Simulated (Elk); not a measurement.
# CmPt2: which magnetic order is lowest

A self-consistent run ends on one state, which hangs on the start. Several orders of CmPt2 are started in Elk and their energies compared.

Program: Elk 11.2.3 (patched build). Level of theory: PBE with U = 4.50 eV, J = 0.50 eV on Cm f; all-electron APW+lo, Dirac cores, scalar-relativistic bands. Results are calculated unless marked as measured.

## 1. Starting point

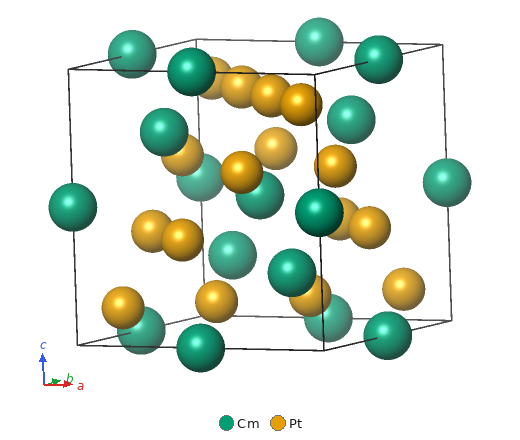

The starting structure, seen slightly off an axis (curium teal, platinum orange). This picture shows the conventional cell, with its axes. Some periodic images of atoms are drawn too.

Coordinates:

```cif
data_structure
_symmetry_space_group_name_H-M 'P 1'
_symmetry_Int_Tables_number 1
_cell_length_a 5.3917
_cell_length_b 5.3917
_cell_length_c 5.3917
_cell_angle_alpha 60.000
_cell_angle_beta 60.000
_cell_angle_gamma 60.000
_cell_volume 110.83
loop_
_atom_site_label
_atom_site_type_symbol
_atom_site_fract_x
_atom_site_fract_y
_atom_site_fract_z
_atom_site_occupancy
Cm1 Cm 0.00000 0.00000 0.00000 1
Cm2 Cm 0.25000 0.25000 0.25000 1
Pt3 Pt 0.62500 0.62500 0.62500 1
Pt4 Pt 0.12500 0.62500 0.62500 1
Pt5 Pt 0.62500 0.62500 0.12500 1
Pt6 Pt 0.62500 0.12500 0.62500 1
```

## 2. Run 1 (ferro ++)

The parallel start comes first: it fits the smallest cell, keeps the most symmetry and shows whether parallel moments form. A Hubbard U of customary size acts on the open shell; it was not fitted to this crystal.

Moments are seeded by fields in the spheres (the last three columns under atoms), set against the wanted direction and reduced each loop.

Input file elk.in:

```
tasks
  0
  33
  73

xctype
  20

rgkmax
  7.0

nempty
  8

swidth
  0.001

reducebf
  0.7

epsengy
  1e-05

maxscl
  150

lmaxi
  3

nxlo
  3

spinpol
  .true.

sppath
  './'

avec
  0.00000000000 7.20458085014 7.20458085014
  7.20458085014 0.00000000000 7.20458085014
  7.20458085014 7.20458085014 0.00000000000

atoms
  2
  'Cm.in'
  2
  0.0000000000 0.0000000000 0.0000000000   0.000000 0.000000 -0.750000
  0.2500000000 0.2500000000 0.2500000000   0.000000 0.000000 -0.750000
  'Pt.in'
  4
  0.6250000000 0.6250000000 0.6250000000   0.000000 0.000000 0.000000
  0.1250000000 0.6250000000 0.6250000000   0.000000 0.000000 0.000000
  0.6250000000 0.6250000000 0.1250000000   0.000000 0.000000 0.000000
  0.6250000000 0.1250000000 0.6250000000   0.000000 0.000000 0.000000

ngridk
  6 6 6

dft+u
  1 1
  1 3 0.165372 0.018375

plot3d
  0 0 0
  1 0 0
  0 1 0
  0 0 1
  27 27 27
```

The run is started by

```bash
OMP_NUM_THREADS=8 elk
```

Numbers of over 12 decimals in the logs are rounded to 6 here.

Log:

```text
Warning(init1): few empty states an atom for a second variation :    8.000000000
 they are its basis, with spin, DFT+U, afieldc (12 by default), in Hartree-Fock and RDMFT; 30 and more for pressures
Warning(gndstate): core states of species 2 leak from the muffin-tin :   0.6735550491E-03
Warning(gndstate): forces or DFT+U at lmaxo under 8 : 6
  [figures from our tests cut]: type lmaxo 8 and lmaxapw 10

--- INFO.OUT ---
┌─────────────────────────┐
│ Elk code version 11.2.3 │
└─────────────────────────┘

All units are atomic (Hartree, Bohr, etc.)

┌─────────────────────────────────────────────────┐
│ Ground-state run starting from atomic densities │
└─────────────────────────────────────────────────┘

Lattice vectors :
   0.000000000       7.204580850       7.204580850
   7.204580850       0.000000000       7.204580850
   7.204580850       7.204580850       0.000000000

Reciprocal lattice vectors :
 -0.4360548822      0.4360548822      0.4360548822
  0.4360548822     -0.4360548822      0.4360548822
  0.4360548822      0.4360548822     -0.4360548822

Unit cell volume      :    747.9217343
Brillouin zone volume :   0.3316526343

Muffin-tin inner radius fraction :   0.1000000000E-01

Nuclei treated as point charges

Species : 1 (Cm)
 parameters loaded from : Cm.in
 name : curium
 nuclear charge    :   -96.00000000
 electronic charge :    96.00000000
 atomic mass :    450253.4561
 muffin-tin radius :    3.000000000
 number of radial points in muffin-tin :   1593
 inner part over the whole radius :   0.9921970442E-02
 number on inner part of muffin-tin    :   1148
 approximate nuclear radius :   0.1109296213E-03
 number of mesh points to nuclear radius :    609
 atomic positions (lattice), magnetic fields (Cartesian) :
  1 :   0.37500000  0.37500000  0.37500000    0.00000000  0.00000000 -0.75000000
  2 :  -0.37500000 -0.37500000 -0.37500000    0.00000000  0.00000000 -0.75000000

Species : 2 (Pt)
 parameters loaded from : Pt.in
 name : platinum
 nuclear charge    :   -78.00000000
 electronic charge :    78.00000000
 atomic mass :    355605.4401
 muffin-tin radius :    2.522203987
 number of radial points in muffin-tin :   1393
 inner part over the whole radius :   0.9892530136E-02
 number on inner part of muffin-tin    :    997
 approximate nuclear radius :   0.1029052813E-03
 number of mesh points to nuclear radius :    526
 atomic positions (lattice), magnetic fields (Cartesian) :
  1 :   0.00000000  0.00000000  0.00000000    0.00000000  0.00000000  0.00000000
  2 :   0.50000000  0.00000000  0.00000000    0.00000000  0.00000000  0.00000000
  3 :   0.00000000  0.00000000  0.50000000    0.00000000  0.00000000  0.00000000
  4 :   0.00000000  0.50000000  0.00000000    0.00000000  0.00000000  0.00000000

Total number of atoms per unit cell :    6
Total muffin-tin volume :    495.0317850
 ratio of muffin-tin to unit cell volume :   0.6618764535

Spin treatment :
 spin-polarised
 global magnetic field (Cartesian) :    0.000000000       0.000000000       0.000000000
 collinear magnetisation in z-direction

Number of Bravais lattice symmetries :   48
Number of crystal symmetries         :   48
Crystal has inversion symmetry
Real symmetric eigensolver will be used

k-point grid :      6     6     6
k-point offset :    0.000000000       0.000000000       0.000000000
k-point set is reduced with full crystal symmetry group
Total number of k-points :       16

Muffin-tin radius times maximum |G+k| :    7.000000000
 using average radius
Maximum |G+k| for APW functions       :    2.610509072
Maximum (1/2)|G+k|²                   :    3.407378808
Maximum |G| for potential and density :    12.00000000
Constant for pseudocharge density :    9
 order of it for each species :   16  16
 order of it for pair densities of each species (exact exchange by exxq0 0: 16) :   12   8
Radial integration step length :    1

G-vector grid sizes :     40    40    40
Number of G-vectors :    22075

Maximum angular momentum used for
 APW functions            :    8
 outer part of muffin-tin :    6
 inner part of muffin-tin :    3

Total nuclear charge    :   -504.0000000
Total core charge       :    348.0000000
Total valence charge    :    156.0000000
Total excess charge     :    0.000000000
Total electronic charge :    504.0000000

Effective Wigner radius, rₛ :   0.7075856271

Number of empty states         :     48
Total number of valence states :    254
Total number of core states    :    348

Third-order local-orbitals added for an l without core states : T
Total number of local-orbitals :    404

Exchange-correlation functional :     20     0     0
 Perdew-Burke-Ernzerhof, Phys. Rev. Lett. 77, 3865 (1996)
 gradient requirement :    1
 generalised gradient approximation (GGA)

DFT+U calculation
 fully localised limit (FLL)
 see Phys. Rev. B 52, R5467 (1995)
 species : 1 (Cm), l = 3, U =   0.16537200, J =   0.01837500

Smearing type :    3
 Fermi-Dirac
Smearing width :   0.1000000000E-02
Effective electronic temperature (K) :    315.7750248

Mixing type :    3
 Broyden mixing, J. Phys. A: Math. Gen. 17, L317 (1984)

Kohn-Sham potential initialised from atomic data

┌──────────────────────────────┐
│ Self-consistent loop started │
└──────────────────────────────┘

┌─────────────────┐
│ Loop number : 1 │
└─────────────────┘

Energies :
 Fermi                       :     0.235697
 sum of occupied eigenvalues :     -85097.332059528
 electron kinetic            :      163396.75950805
 core electron kinetic       :      159745.91108280
 Coulomb                     :     -297452.66893600
 Coulomb potential           :     -245296.72147299
 nuclear-nuclear             :     -12259.564497432
 electron-nuclear            :     -325385.44035187
 Hartree                     :      40192.335913294
 Madelung                    :     -174804.30819951
 xc potential                :     -3196.5697169309
 xc effective B-field        :    -0.841352
 external B-field            :      0.000000
 exchange                    :     -2433.6910778739
 correlation                 :     -31.412489444977
 DFT+U                       :     0.985686
 electron entropic           :    -0.59439176361185E-03
 total energy                :     -136520.02790322
 (external B-field energy excluded from total)

Density of states at Fermi energy :    179.9910360
 (states/Hartree/unit cell)

Estimated indirect band gap :   0.4265751287E-03
 from k-point 11 to k-point 1
Estimated direct band gap   :   0.2457590414E-02
 at k-point 12

Charges :
 core                        :    348.0000000
 valence                     :    156.0000000
 interstitial                :    9.643824242
 muffin-tins (core leakage)
  species : 1 (Cm)
[...]
core electron kinetic       :      159753.28517502
 Coulomb                     :     -297452.84242036
 Coulomb potential           :     -245299.65751386
 nuclear-nuclear             :     -12259.564497432
 electron-nuclear            :     -325383.13529626
 Hartree                     :      40189.857373333
 Madelung                    :     -174803.01366343
 xc potential                :     -3195.6824883199
 xc effective B-field        :    -0.990915
 external B-field            :      0.000000
 exchange                    :     -2433.7810638824
 correlation                 :     -31.398936187207
 DFT+U                       :     0.999126
 electron entropic           :    -0.54221060169860E-03
 total energy                :     -136519.26463233
 (external B-field energy excluded from total)

Density of states at Fermi energy :    174.0597935
 (states/Hartree/unit cell)

Estimated indirect band gap :   0.1173472518E-02
 from k-point 11 to k-point 16
Estimated direct band gap   :   0.1651914521E-02
 at k-point 16

Charges :
 core                        :    348.0000000
 valence                     :    156.0000000
 interstitial                :    9.554448047
 muffin-tins (core leakage)
  species : 1 (Cm)
   atom 1                    :    94.74018507     (  0.3803107920E-04)
   atom 2                    :    94.74018507     (  0.3803107920E-04)
  species : 2 (Pt)
   atom 1                    :    76.24129545     (  0.7471705300E-03)
   atom 2                    :    76.24129545     (  0.7471705300E-03)
   atom 3                    :    76.24129545     (  0.7471705300E-03)
   atom 4                    :    76.24129545     (  0.7471705300E-03)
 total in muffin-tins        :    494.4455520
 total calculated charge     :    503.9922968
 total charge                :    504.0000000
 error                       :   0.7703197335E-02

Moments :
 interstitial                :   0.2845493822
 muffin-tins
  species : 1 (Cm)
   atom 1                    :    6.929271002
   atom 2                    :    6.929271002
  species : 2 (Pt)
   atom 1                    :  -0.2878263450E-01
   atom 2                    :  -0.2878263450E-01
   atom 3                    :  -0.2878263450E-01
   atom 4                    :  -0.2878263450E-01
 total in muffin-tins        :    13.74341147
 total moment                :    14.02796085

RMS change in Kohn-Sham potential (target) :    8.482096344     (  0.1000000000E-05)
Absolute change in total energy (target)   :   0.7632708907     (  0.1000000000E-04)

[... loops 3 to 26 left out ...]

┌──────────────────┐
│ Loop number : 27 │
└──────────────────┘

Energies :
 Fermi                       :     0.405618
 sum of occupied eigenvalues :     -85040.568136559
 electron kinetic            :      163436.92835464
 core electron kinetic       :      159750.56321895
 Coulomb                     :     -297490.38945591
 Coulomb potential           :     -245247.85525804
 nuclear-nuclear             :     -12259.564497432
 electron-nuclear            :     -325513.14546045
 Hartree                     :      40282.320501978
 Madelung                    :     -174866.46182689
 xc potential                :     -3228.6107166259
 xc effective B-field        :     -1.030517
 external B-field            :      0.000000
 exchange                    :     -2436.1058585928
 correlation                 :     -31.394720424649
 DFT+U                       :      1.003902
 electron entropic           :    -0.25222629422936E-03
 total energy                :     -136519.95803096
 (external B-field energy excluded from total)

Density of states at Fermi energy :    82.35395842
 (states/Hartree/unit cell)

Estimated indirect band gap :   0.6474960770E-03
 from k-point 2 to k-point 13
Estimated direct band gap   :   0.2553231752E-02
 at k-point 2

Charges :
 core                        :    348.0000000
 valence                     :    156.0000000
 interstitial                :    8.457634058
 muffin-tins (core leakage)
  species : 1 (Cm)
   atom 1                    :    94.40359465     (  0.3574260066E-04)
   atom 2                    :    94.40359465     (  0.3574260066E-04)
  species : 2 (Pt)
   atom 1                    :    76.68379416     (  0.6735550522E-03)
   atom 2                    :    76.68379416     (  0.6735550522E-03)
   atom 3                    :    76.68379416     (  0.6735550522E-03)
   atom 4                    :    76.68379416     (  0.6735550522E-03)
 total in muffin-tins        :    495.5423659
 total calculated charge     :    503.9926147
 total charge                :    504.0000000
 error                       :   0.7385323404E-02

Moments :
 interstitial                :   0.3799913834
 muffin-tins
  species : 1 (Cm)
   atom 1                    :    7.057868427
   atom 2                    :    7.057868427
  species : 2 (Pt)
   atom 1                    :  -0.4197119879E-01
   atom 2                    :  -0.4197119879E-01
   atom 3                    :  -0.4197119879E-01
   atom 4                    :  -0.4197119879E-01
 total in muffin-tins        :    13.94785206
 total moment                :    14.32784344

RMS change in Kohn-Sham potential (target) :   0.6933134037E-07 (  0.1000000000E-05)
Absolute change in total energy (target)   :   0.8035538485E-05 (  0.1000000000E-04)

Convergence targets achieved

┌──────────────────┐
│ Loop number : 28 │
└──────────────────┘

Energies :
 Fermi                       :     0.405618
 sum of occupied eigenvalues :     -85040.568147174
 electron kinetic            :      163436.92835277
 core electron kinetic       :      159750.56321402
 Coulomb                     :     -297490.38945398
 Coulomb potential           :     -245247.85525460
 nuclear-nuclear             :     -12259.564497432
 electron-nuclear            :     -325513.14546054
 Hartree                     :      40282.320503991
 Madelung                    :     -174866.46182668
 xc potential                :     -3228.6107263860
 xc effective B-field        :     -1.030516
 external B-field            :      0.000000
 exchange                    :     -2436.1058583491
 correlation                 :     -31.394720473666
 DFT+U                       :      1.003902
 electron entropic           :    -0.25222797350649E-03
 total energy                :     -136519.95803075
 (external B-field energy excluded from total)

Density of states at Fermi energy :    82.35471630
 (states/Hartree/unit cell)

Estimated indirect band gap :   0.6474875519E-03
 from k-point 2 to k-point 13
Estimated direct band gap   :   0.2553191104E-02
 at k-point 2

Charges :
 core                        :    348.0000000
 valence                     :    156.0000000
 interstitial                :    8.457634150
 muffin-tins (core leakage)
  species : 1 (Cm)
   atom 1                    :    94.40359446     (  0.3574260133E-04)
   atom 2                    :    94.40359446     (  0.3574260133E-04)
  species : 2 (Pt)
   atom 1                    :    76.68379423     (  0.6735550491E-03)
   atom 2                    :    76.68379423     (  0.6735550491E-03)
   atom 3                    :    76.68379423     (  0.6735550491E-03)
   atom 4                    :    76.68379423     (  0.6735550491E-03)
 total in muffin-tins        :    495.5423659
 total calculated charge     :    503.9926147
 total charge                :    504.0000000
 error                       :   0.7385323017E-02

Moments :
 interstitial                :   0.3799890596
 muffin-tins
  species : 1 (Cm)
   atom 1                    :    7.057865621
   atom 2                    :    7.057865621
  species : 2 (Pt)
   atom 1                    :  -0.4197010046E-01
   atom 2                    :  -0.4197010046E-01
   atom 3                    :  -0.4197010046E-01
   atom 4                    :  -0.4197010046E-01
 total in muffin-tins        :    13.94785084
 total moment                :    14.32783990

┌──────────────────────────────┐
│ Self-consistent loop stopped │
└──────────────────────────────┘

Warning : core states of species 2 leak from the muffin-tin :   0.6735550491E-03

Warning : forces or DFT+U at lmaxo under 8 : 6

Wrote STATE.OUT
```

Run time: 13 min. Hardware: 8 threads of Arm Neoverse N1, shared host; peak memory 1.8 GiB; 89 min of CPU time.

Spin moment in the muffin-tin sphere by atom:

| atom | spin moment in the muffin-tin sphere (μB) |
| --- | --- |
| Cm1 | 7.06 |
| Cm2 | 7.06 |
| Pt3 | -0.04 |
| Pt4 | -0.04 |
| Pt5 | -0.04 |
| Pt6 | -0.04 |

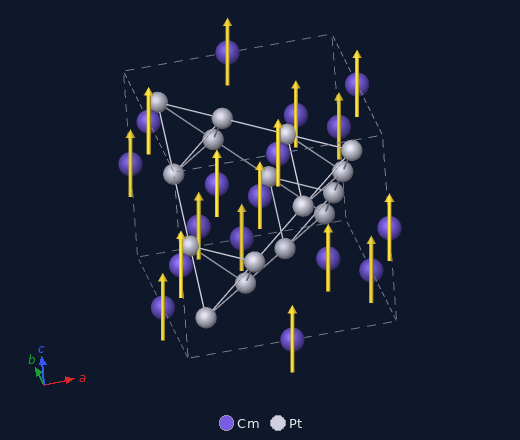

Spin moment in the muffin-tin sphere as arrows, the longest 7.06 μB. Up and down stand for the sign. Arrows give size and sign along the axis of quantisation, drawn up and down the page. Some periodic images of atoms are drawn too.

This step gave:

```
density of states at the Fermi level : 3.026 states/eV/cell
moment between the spheres           : 0.3800 μB
magnetization                        : 14.33 μB
final state                          : ferromagnetic
```

After 28 cycles the largest moment stands at 7.06 μB.

[end of part 1 of 2]

[Logs and program files are shortened in this print: banners, set-up blocks, solver, clock and traceback lines can be left out without a mark of their own.]

[Logs are printed without paths, hosts, clocks, repeated set-up lines and the standing remarks that a program may print on its own settings, such as how far it seeks lower states.]

[Hosts, paths, dates, database ids (printed as entryN), source tags and the programs' standing remarks are cut or masked in the printed files.]

[Where a cell is said to come from a database of computed structures, the database is the Materials Project.]
